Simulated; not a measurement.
# LiMg(201) (Cmmm bulk, the cell from a database of computed structures, not from a measurement, 14 atomic planes (those closer than 0.6 Å count as one), 11 Å, Li-terminated): simulated STM

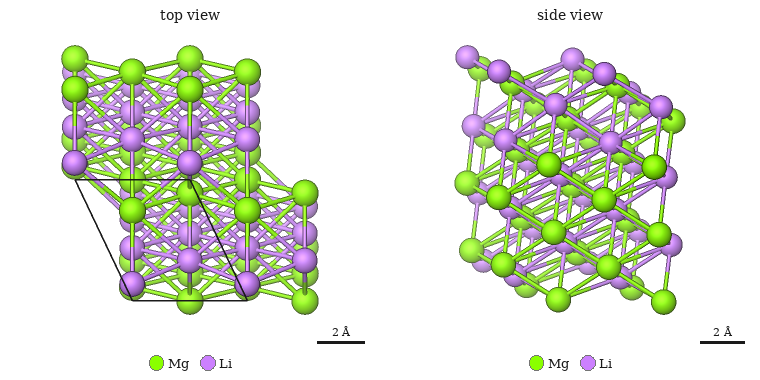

The relaxed structure from above and from the side.

Method: DFT PBE, scalar-relativistic, plane waves, PAW. Cutoff 420 eV, 13 × 12 k-points, Gaussian smearing 0.1 eV, dipole correction. The slab is a cut without reconstruction beyond its cell, at the source's lattice constants, with its lower half held fixed and the rest relaxed. No spin polarisation. The run couldn't confirm all of its levels under its output density. The run warns that the functional's potential is rough in the thin density of the vacuum, where the tip is; weak contrasts and barriers may feel it.

The STM signal is simulated in the Tersoff–Hamann approximation. Bias windows are sharp sums over the levels of the k mesh.

The calculation's input:

```yaml
crystal:
  lattice:
    - [4.92389702, 0.0, 0.0]
    - [-2.46194851, 5.18371394, 0.0]
    - [0.0, 0.0, 28.5714159644]
  atoms:
    - { symbol: Mg, position: [0.72232779, 0.44465558, 0.315000139] }
    - { symbol: Li, position: [0.44465558, 0.88931116, 0.3434616491] }
    - { symbol: Mg, position: [0.16698337, 0.33396674, 0.3719231693] }
    - { symbol: Li, position: [0.889311165, 0.77862233, 0.4003846895] }
    - { symbol: Mg, position: [0.611638955, 0.22327791, 0.4288462096] }
    - { symbol: Li, position: [0.333966745, 0.66793349, 0.4573077198] }
    - { symbol: Mg, position: [0.056294535, 0.11258907, 0.4857692399] }
    - { symbol: Li, position: [0.7753861953, 0.5559297288, 0.5146848788] }
    - { symbol: Mg, position: [0.4982851747, -0.0025414092, 0.5431194945] }
    - { symbol: Li, position: [0.2164727643, 0.4364372058, 0.5712383953] }
    - { symbol: Mg, position: [0.9431230662, 0.8878247652, 0.5985956082] }
    - { symbol: Li, position: [0.6624283269, 0.331765028, 0.6329694283] }
    - { symbol: Mg, position: [0.3725265966, 0.7452125969, 0.657276178] }
    - { symbol: Li, position: [0.066452729, 0.1389244216, 0.6891369551] }
basis:
  ecutwfc: 420.0
  fft_grid_basis: typed
kpoints:
  mp_grid: { grid: [13, 12, 1] }
hamiltonian:
  xc: pbe
  pseudopotentials: { kind: paw }
scf:
  occupations: { method: gaussian, width: 0.1 }
output:
  forces: true
  eigenvalues: true
  band_densities:
    - { e_range: [-2.0, -1.0] }
    - { e_range: [-1.0, -0.5] }
    - { e_range: [-0.5, -0.25] }
    - { e_range: [-0.25, 0.0] }
    - { e_range: [0.0, 0.25] }
    - { e_range: [0.25, 0.5] }
    - { e_range: [0.5, 1.0] }
    - { e_range: [1.0, 1.5] }
  band_residual_tolerance: 1.0e-05
  write_potential: true
  elf: true
  write_density: true
  volumetric_format: npy
efield:
  axis: 3
  dipole_correction: true
  ramp_width: 0.04
checkpoint:
  read: start.run
  write: ck
  compress: false
  write_wavefunctions: false
  write_every: 100000
```

Command:

```sh
dft run input.yaml --threads 2 --pin off --max-ram 4423MiB --backend cpu --events-out ev --progress --plain --runs-dir out
```

Run time of this step alone (it restarts from the relaxed density): 7.4 min on 2 threads of Arm Neoverse N1, with other jobs on the host, peak memory 2.4 GiB.

### 1. One image

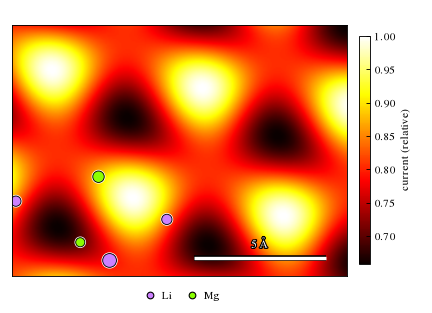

Constant-height image 4.5 Å above the topmost atom of this surface, sample bias −0.50 V. The atoms seen from above are drawn over one corner (deeper ones smaller).

Question: What lies under the maxima and minima of this image?

Answer: The brightest spots lie over bridge points of the top Li atoms (with a hidden Mg atom 4.2 Å below the top plane); the darkest points are over bridge points between Mg and Li atoms. The brightest point carries 1.5 times the current of the darkest.

### 2. Approach curves

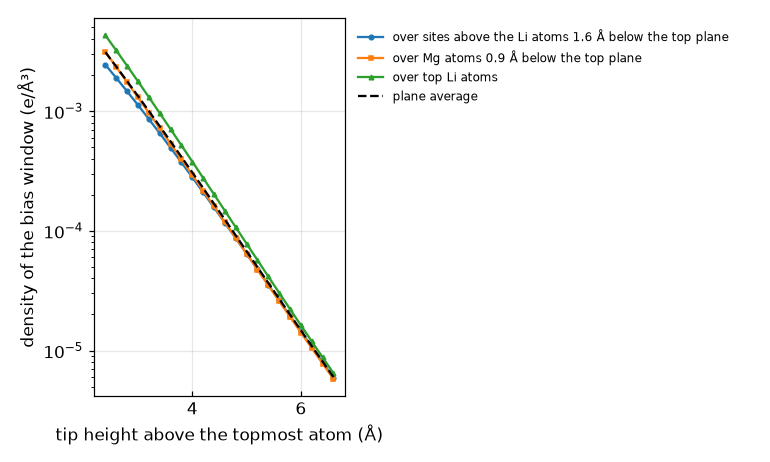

Approach curves over this surface at a sample bias of +1.50 V.

Question: Estimate the decay constant and the apparent barrier, and compare with the vacuum level, which the run puts 2.92 eV above zero bias.

Answer: Near 4 Å the plane average falls as exp(−1.50 z/Å), a factor of 4.5 per ångström, which gives an apparent barrier of 2.1 eV (0.952 eV Å² times the slope squared). The upper edge of the window lies 1.42 eV under the vacuum level. The apparent barrier is above 1.42 eV. At 4 Å the 0.50 eV of states nearest the upper edge carry 46 % of the density.

### 3. Bias series

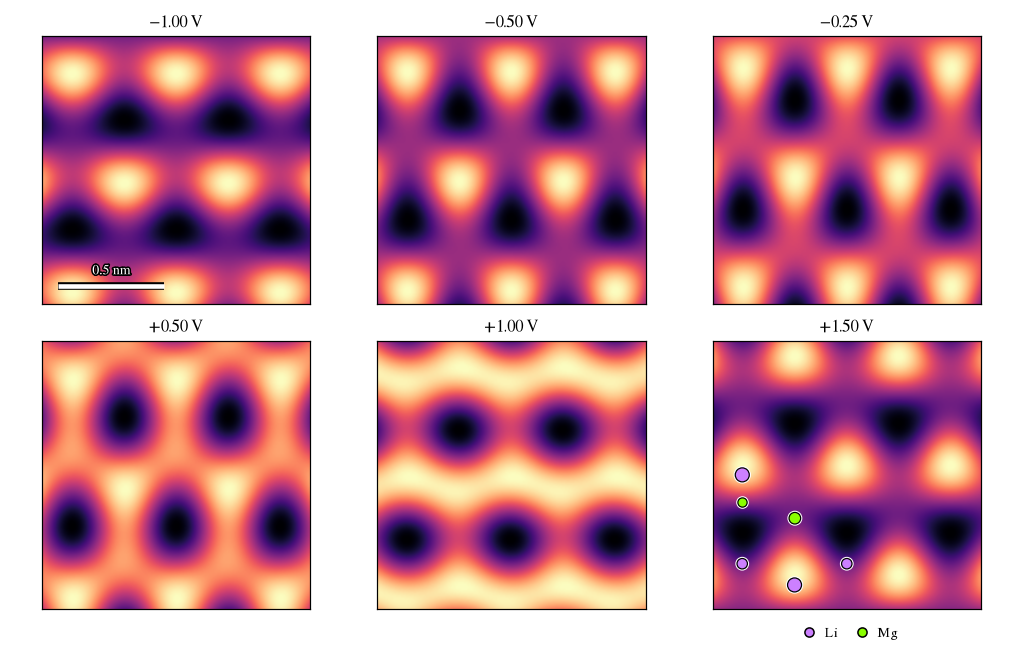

Constant-height images of this surface at 6 sample biases, each on its own colour scale; the last has the atoms seen from above drawn over one corner (deeper ones smaller).

Question: How do the images change with bias?

Answer:
```json
{"bias": "−1.00 V", "height (Å)": "4.5", "bright/dark": "1.5", "brightest over": "bridge points of the top Li atoms (with a hidden Mg atom 4.2 Å below the top plane)"}
{"bias": "−0.50 V", "height (Å)": "4.5", "bright/dark": "1.5", "brightest over": "bridge points of the top Li atoms (with a hidden Mg atom 4.2 Å below the top plane)"}
{"bias": "−0.25 V", "height (Å)": "4.5", "bright/dark": "1.8", "brightest over": "bridge points of the top Li atoms (with a hidden Mg atom 4.2 Å below the top plane)"}
{"bias": "+0.50 V", "height (Å)": "4.5", "bright/dark": "1.2", "brightest over": "bridge points of the top Li atoms (with a hidden Mg atom 4.2 Å below the top plane)"}
{"bias": "+1.00 V", "height (Å)": "4.5", "bright/dark": "1.4", "brightest over": "top Li atoms and points 2.2 Å to the side of the top Li atoms"}
{"bias": "+1.50 V", "height (Å)": "4.5", "bright/dark": "1.5", "brightest over": "top Li atoms"}
```

The slab has states at the Fermi level, so this model gives a current down to small biases. Its work function (top face) is 2.92 eV.

The weakest contrasts here depend on the k mesh and on the tip.
